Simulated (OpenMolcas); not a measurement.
Single-point calculation of C2H4O2

The run: single-point calculation of C2H4O2, SMILES O=CCO. Method and program: BLYP/ANO-R1, RKS, sfX2C (OpenMolcas 26.06).

The geometry comes from this level: PBE0-D4/def2-TZVP.

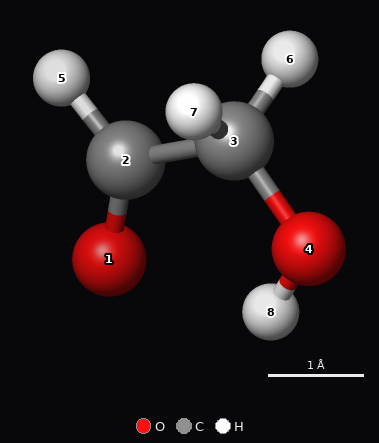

Fig. 1: The input geometry (ball-and-stick view, seen at a tilt; atoms are numbered from 1 in the order of the input). Bond lengths as drawn: C–C 1.50 Å, C–H 1.10 to 1.11 Å, C–O 1.20 to 1.39 Å and H–O 0.97 Å.

**Input**
```
* C2H4O2 Kohn-Sham DFT

&gateway
 coord=geom.xyz
 basis=ANO-R1
 group=NoSym

&seward

&scf
 ksdft=BLYP
 thresholds=0.0001 0.1 0.1 1
 prorbitals=0
```

**File geom.xyz**
```
8

O     -0.677400    -0.184900    -1.577900
C      0.186000     0.292000    -0.889600
C      0.244700     0.041200     0.584700
O     -0.787900    -0.777200     1.017500
H      0.977600     0.938900    -1.315800
H      1.230800    -0.397100     0.808100
H      0.225200     1.020400     1.089600
H     -1.306900    -0.990500     0.227600
```

Hardware: 1 thread of Arm Neoverse V1, 24 GiB of memory available, shared host.

Launch command:
```bash
export MOLCAS_MEM=1860
pymolcas job.input > job.log
```

**Log**
```
--- Start Module: gateway ---

                                              &GATEWAY

                       available to each process: 1.9 GB of memory, 1 thread

++    Symmetry information:
      ---------------------

                    Character Table for C1

                             E
                    a        1  x, y, xy, Rz, z, xz, Ry, yz, Rx, I
--

++    Basis set information:
      ----------------------

      Basis set label: O.ANO-R...3S2P1D.

      Electronic valence basis set:
      ------------------
      Associated Effective Charge   8.000000 au
      Associated Actual Charge      8.000000 au
      Nuclear Model: Finite nucleus - Gaussian distribution
        Gaussian exponent, Xi/bohr**(-2):  5.86314E+08

      Shell  nPrim  nBasis  Cartesian Spherical Contaminant
         s      13       3        X
         p       8       2        X
         d       4       1                 X

      Basis set label: C.ANO-R...3S2P1D.

      Electronic valence basis set:
      ------------------
      Associated Effective Charge   6.000000 au
      Associated Actual Charge      6.000000 au
      Nuclear Model: Finite nucleus - Gaussian distribution
        Gaussian exponent, Xi/bohr**(-2):  6.80775E+08

      Shell  nPrim  nBasis  Cartesian Spherical Contaminant
         s      12       3        X
         p       7       2        X
         d       3       1                 X

      Basis set label: O.ANO-R...3S2P1D.

      Electronic valence basis set:
      ------------------
      Associated Effective Charge   8.000000 au
      Associated Actual Charge      8.000000 au
      Nuclear Model: Finite nucleus - Gaussian distribution
        Gaussian exponent, Xi/bohr**(-2):  5.86314E+08

      Shell  nPrim  nBasis  Cartesian Spherical Contaminant
         s      13       3        X
         p       8       2        X
         d       4       1                 X

      Basis set label: H.ANO-R...2S1P.

      Electronic valence basis set:
      ------------------
      Associated Effective Charge   1.000000 au
      Associated Actual Charge      1.000000 au
      Nuclear Model: Finite nucleus - Gaussian distribution
        Gaussian exponent, Xi/bohr**(-2):  2.12482E+09

      Shell  nPrim  nBasis  Cartesian Spherical Contaminant
         s       7       2        X
         p       4       1        X
--

++    Molecular structure info:
      -------------------------

                    ************************************************
                    **** Cartesian Coordinates / bohr, angstrom ****
                    ************************************************

     Center  Label                x              y              z                     x              y              z
        1      O1              -1.280100      -0.349410      -2.981799             -0.677400      -0.184900      -1.577900
        2      C2               0.351489       0.551800      -1.681100              0.186000       0.292000      -0.889600
        3      C3               0.462416       0.077857       1.104923              0.244700       0.041200       0.584700
        4      O4              -1.488915      -1.468695       1.922796             -0.787900      -0.777200       1.017500
        5      H5               1.847396       1.774264      -2.486502              0.977600       0.938900      -1.315800
        6      H6               2.325875      -0.750410       1.527088              1.230800      -0.397100       0.808100
        7      H7               0.425566       1.928277       2.059046              0.225200       1.020400       1.089600
        8      H8              -2.469683      -1.871774       0.430102             -1.306900      -0.990500       0.227600

                    ***************************************
                    *    InterNuclear Distances / bohr    *
                    ***************************************

               1 O1            2 C2            3 C3            4 O4            5 H5            6 H6
    1 O1       0.000000
    2 C2       2.272901        0.000000
    3 C3       4.463207        2.828224        0.000000
    4 O4       5.035023        4.523003        2.620770        0.000000
    5 H5       3.812682        2.093043        4.206459        6.410122        0.000000
    6 H6       5.787393        3.985777        2.082481        3.901941        4.765692        0.000000
    7 H7       5.788546        3.986084        2.082249        3.901695        4.765220        3.327088
    8 H8       3.920939        4.276669        3.585198        1.830988        6.359036        5.045613

               7 H7            8 H8
    7 H7       0.000000
    8 H8       5.047406        0.000000

                    *******************************************
                    *    InterNuclear Distances / angstrom    *
                    *******************************************

               1 O1            2 C2            3 C3            4 O4            5 H5            6 H6
    1 O1       0.000000
    2 C2       1.202768        0.000000
    3 C3       2.361827        1.496632        0.000000
    4 O4       2.664419        2.393470        1.386852        0.000000
    5 H5       2.017585        1.107590        2.225962        3.392091        0.000000
    6 H6       3.062556        2.109183        1.102002        2.064818        2.521896        0.000000
    7 H7       3.063167        2.109345        1.101879        2.064688        2.521646        1.760619
    8 H8       2.074872        2.263116        1.897205        0.968917        3.365057        2.670023

               7 H7            8 H8
    7 H7       0.000000
    8 H8       2.670972        0.000000

                    **************************************
                    *    Valence Bond Angles / degree    *
                    **************************************
                          Atom centers                 Phi
                      1 O1       2 C2       3 C3       121.70
                      1 O1       2 C2       5 H5       121.63
                      3 C3       2 C2       5 H5       116.67
                      2 C2       3 C3       4 O4       112.15
                      2 C2       3 C3       6 H6       107.54
                      2 C2       3 C3       7 H7       107.56
                      4 O4       3 C3       6 H6       111.61
                      4 O4       3 C3       7 H7       111.61
                      6 H6       3 C3       7 H7       106.05
                      3 C3       4 O4       8 H8       105.92

           ***************************************************************
           *              Valence Dihedral Angles / degree               *
           ***************************************************************
                    Atom centers                       Phi1     Phi2     Theta
           1 O1       2 C2       3 C3       4 O4        121.70   112.15    -0.04
           1 O1       2 C2       3 C3       6 H6        121.70   107.54   123.04
           1 O1       2 C2       3 C3       7 H7        121.70   107.56  -123.13
           5 H5       2 C2       3 C3       6 H6        116.67   107.54   -56.96
           5 H5       2 C2       3 C3       7 H7        116.67   107.56    56.88
           4 O4       3 C3       2 C2       5 H5        112.15   116.67   179.96
           2 C2       3 C3       4 O4       8 H8        112.15   105.92     0.09
           6 H6       3 C3       4 O4       8 H8        111.61   105.92  -120.67
           7 H7       3 C3       4 O4       8 H8        111.61   105.92   120.87
--

            Nuclear Potential Energy            120.27789087 au

--- Stop Module: gateway /rc=_RC_ALL_IS_WELL_ ---

--- Start Module: seward ---

                                              &SEWARD

                       available to each process: 1.9 GB of memory, 1 thread

               SEWARD will generate:
                  Multipole Moment integrals up to order  2
                  Kinetic Energy integrals
                  Nuclear Attraction integrals (finite nuclei - Gaussian type)
                  One-Electron Hamiltonian integrals
                  Velocity integrals
                  Relativistic X2C integrals
                  Orbital angular momentum around ( -0.5394  -0.3405  -0.3717 )
                  Velocity quadrupole around ( -0.5394  -0.3405  -0.3717 )
                  Atomic mean-field integrals
                  Two-Electron Repulsion integrals

                   Integrals are discarded if absolute value <: 1.00E-14
                   Integral cutoff threshold is set to       <: 1.00E-16

            Nuclear Potential Energy            120.27789087 au

      Basis set specifications :
      Symmetry species         a
      Basis functions           76

--- Stop Module: seward /rc=_RC_ALL_IS_WELL_ ---
--- Module seward spent 6 seconds ---

--- Start Module: scf ---

                                                &SCF

                       available to each process: 1.9 GB of memory, 1 thread

 ###############################################################################
 ###     Minimized-density-differences option turned off!                    ###
 ###############################################################################
++    Input section:
      --------------

      Header of the integral files:

      Cartesian coordinates in angstrom:
      -----------------------------------------------------
      No.  Label        X            Y            Z
      -----------------------------------------------------
       1   O1        -0.67740000  -0.18490000  -1.57790000
       2   C2         0.18600000   0.29200000  -0.88960000
       3   C3         0.24470000   0.04120000   0.58470000
       4   O4        -0.78790000  -0.77720000   1.01750000
       5   H5         0.97760000   0.93890000  -1.31580000
       6   H6         1.23080000  -0.39710000   0.80810000
       7   H7         0.22520000   1.02040000   1.08960000
       8   H8        -1.30690000  -0.99050000   0.22760000
      -----------------------------------------------------
      Nuclear repulsion energy =  120.27789087
--

++    Orbital specifications:
      -----------------------

      Symmetry species               1
                                     a
      Frozen orbitals                0
      Occupied orbitals             16
      Secondary orbitals            60
      Deleted orbitals               0
      Total number of orbitals      76
      Number of basis functions     76
--

      Molecular charge                           0.000

      Numerical integration parameters
      --------------------------------
      Radial quadrature type:                         MHL
      Size of radial grid:                            75
      Lebedev angular grid:                           29
      Angular grid pruned with the crowding factor:  3.00E+00
                                 and fading factor:  6.00E+00
      Screening threshold for integral computation:   1.00E-11
      Radial quadrature accuracy:                     1.00E-25
      Maximum batch size:                             128
      AO values are stored on disk
      The same grid will be used for all iterations.

      DFT functional specifications
      -----------------------------
      Using Libxc version: 6.2.2
      Please cite the following reference:
      S. Lehtola, C. Steigemann, M. J.T. Oliveira, and M. A.L. Marques.,  SoftwareX 7, 1–5 (2018) doi:10.1016/j.softx.2017.11.002

      * Becke 88
        - A. D. Becke.,  Phys. Rev. A 38, 3098 (1988) doi:10.1103/PhysRevA.38.3098
      * Lee, Yang & Parr
        - C. Lee, W. Yang, and R. G. Parr.,  Phys. Rev. B 37, 785 (1988) doi:10.1103/PhysRevB.37.785
        - B. Miehlich, A. Savin, H. Stoll, and H. Preuss.,  Chem. Phys. Lett. 157, 200 (1989) doi:10.1016/0009-2614(89)87234-3

++    Optimization specifications:
      ----------------------------

      SCF Algorithm: Conventional
      D(i)-D(i-1) density differences are used
      Number of density matrices in core                 5
      Maximum number of NDDO SCF iterations            400
      Maximum number of HF SCF iterations              400
      Threshold for SCF energy change             1.00E-04
      Threshold for density matrix                1.00E-01
      Threshold for Fock matrix                   1.00E-01
      Threshold for linear dependence             1.00E-09
      Threshold at which DIIS is turned on        1.50E-01
      Maximum depth in the DIIS procedure                5
      Maximum depth in the BFGS Hessian update          30
      Threshold at which QNR/C2DIIS is turned on  7.50E-02
      Threshold for Norm(delta) (QNR/C2DIIS)      1.00E+00
      All orbitals punched on: SCFORB
--

      Input vectors read from INPORB
      Orbital file label: *Guess orbitals

++ Convergence information
                                   BLYP       iterations: Energy and convergence statistics

Iter     Tot. BLYP       One-elec.       Two-elec.     Energy      Max Dij or  Max Fij      DNorm      TNorm      AccCon     Time
         Energy          Energy          Energy        Change      Delta Norm                                                in Sec.
   1  -228.552667369  -576.347294210   227.516735973   0.00E+00    9.21E-01*   1.82E-01*    7.76E+00   1.18E+02   None         1.
   2  -226.532143300  -581.226379611   234.416345441   2.02E+00*   1.56E-01*   1.34E-01*    5.33E+00   1.21E+02   EDIIS        0.
   3  -229.126585393  -582.721666315   233.317190053  -2.59E+00*   1.87E-01*   5.24E-02     1.82E+00   1.20E+02   EDIIS        1.
   4  -229.067922134  -577.371624114   228.025811111   5.87E-02*   3.62E-02    2.83E-02     1.51E+00   1.18E+02   EDIIS        1.
   5  -229.186318739  -579.425284715   229.961075107  -1.18E-01*   1.51E-01*   2.15E-02     3.17E-01   1.19E+02   c2DIIS       0.
   6  -229.169015318  -581.506242036   232.059335849   1.73E-02*   2.05E-02    1.76E-02     5.26E-01   1.19E+02   c2DIIS       0.
   7  -229.189627589  -580.286391355   230.818872898  -2.06E-02*   4.47E-02    8.10E-03     9.11E-02   1.19E+02   QNRc2DIIS    0.
   8  -229.186675181  -580.276366035   230.811799985   2.95E-03*   3.33E-02    2.43E-02     2.08E-01   1.19E+02   QNRc2DIIS    0.
   9  -229.190108313  -580.208858051   230.740858868  -3.43E-03*   4.08E-03    2.38E-03     1.53E-01   1.19E+02   QNRc2DIIS    1.
  10  -229.190171692  -580.259190863   230.791128302  -6.34E-05    5.60E-04    2.01E-04     1.83E-02   1.19E+02   QNRc2DIIS    0.

       Convergence after  10 Iterations
--

 *****************************************************************************************************************************
 *                                             SCF/KS-DFT Program, Final results                                             *
 *                                                       Final Results                                                       *
 *****************************************************************************************************************************

::    Total KS-DFT energy                            -229.1901716924
      One-electron energy                            -580.2591908632
      Two-electron energy                             230.7911283017
      Nuclear repulsion energy                        120.2778908691
      Kinetic energy (interpolated)                   229.1576499157
      Virial theorem                                    1.0001419188
      Total spin, S(S+1)                                0.0000000000
      Total spin, S                                     0.0000000000
      Max non-diagonal density matrix element           0.0004140186
      Max non-diagonal Fock matrix element              0.0001105556

      No orbitals printed

++    Molecular charges:
      ------------------

      Mulliken charges per centre
      ---------------------------

                O1      C2      C3      O4      H5      H6      H7      H8
      Total    8.2397  5.7271  5.7627  8.2843  1.0733  1.0184  1.0184  0.8761

      N-E     -0.2397  0.2729  0.2373 -0.2843 -0.0733 -0.0184 -0.0184  0.1239

      Total electronic charge=   32.000000

      Total            charge=   -0.000000
--

++    Static properties:
      ------------------

      LoProp Charges per center

                   O1       C2       C3       O4       H5       H6       H7       H8
      Nuclear      8.0000   6.0000   6.0000   8.0000   1.0000   1.0000   1.0000   1.0000
      Electronic  -8.2460  -5.9631  -6.3506  -8.5448  -0.7943  -0.7432  -0.7431  -0.6148

      Total       -0.2460   0.0369  -0.3506  -0.5448   0.2057   0.2568   0.2569   0.3852
--

++    Natural Bond Order analysis
      ---------------------------
      Based on LoProp computed density
      -------------------------------------------------------------------------------------
      Atom A       Atom B       Bond Order
      -------------------------------------------------------------------------------------
      NBO located      0.999 non-bonded electrons on atom O1
      NBO located      0.999 non-bonded electrons on atom C2
      NBO located      0.999 non-bonded electrons on atom C3
      NBO located      0.998 non-bonded electrons on atom O4
      The remaining   14.557 electrons are to be considered as diffuse
--

++    Molecular properties:
      ---------------------

      Charge (e):
                      =   -0.0000
      Dipole Moment (debye):
      Origin of the operator (angstrom)=   -0.2855   -0.1802   -0.1967
                   X=  1.6699E+00               Y=  1.1674E+00               Z=  8.3901E-02           Total=  2.0392E+00
      Quadrupole Moment (debye*angstrom):
      Origin of the operator (angstrom)=   -0.2855   -0.1802   -0.1967
                  XX= -2.1916E+01              XY=  7.9723E-01              XZ=  4.7467E-02              YY= -2.2697E+01
                  YZ=  1.0975E+00              ZZ= -2.8425E+01
      In traceless form (debye*angstrom)
                  XX=  3.6448E+00              XY=  1.1958E+00              XZ=  7.1201E-02              YY=  2.4735E+00
                  YZ=  1.6462E+00              ZZ= -6.1184E+00
--

--- Stop Module: scf /rc=_RC_ALL_IS_WELL_ ---
--- Module scf spent 6 seconds ---

.##################.
.# Happy landing! #.
.##################.

    Timing: Wall=13.40 User=11.71 System=1.62
```

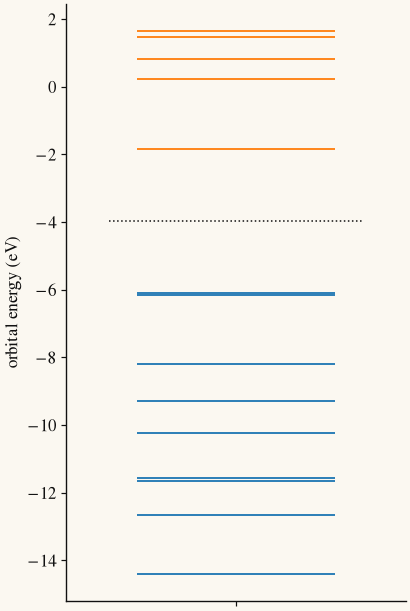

Fig. 2: Orbital energies near the frontier; the dotted line parts filled from empty levels, and levels within 0.02 eV of each other stand side by side. Highest filled −6.10 eV, lowest empty −1.83 eV, 4.27 eV apart.

**Key numbers**

```csv
quantity,value
outcome,converged
total energy,−229.190172 hartree
basis functions,76
HOMO,−6.10 eV
LUMO,−1.83 eV
dipole moment,2.04 debye
wall time,14 s
peak memory,0.48 GiB
```

**Notes**

These settings are looser than, or depart from, a standard set-up, so the numbers are not reference values for this system.
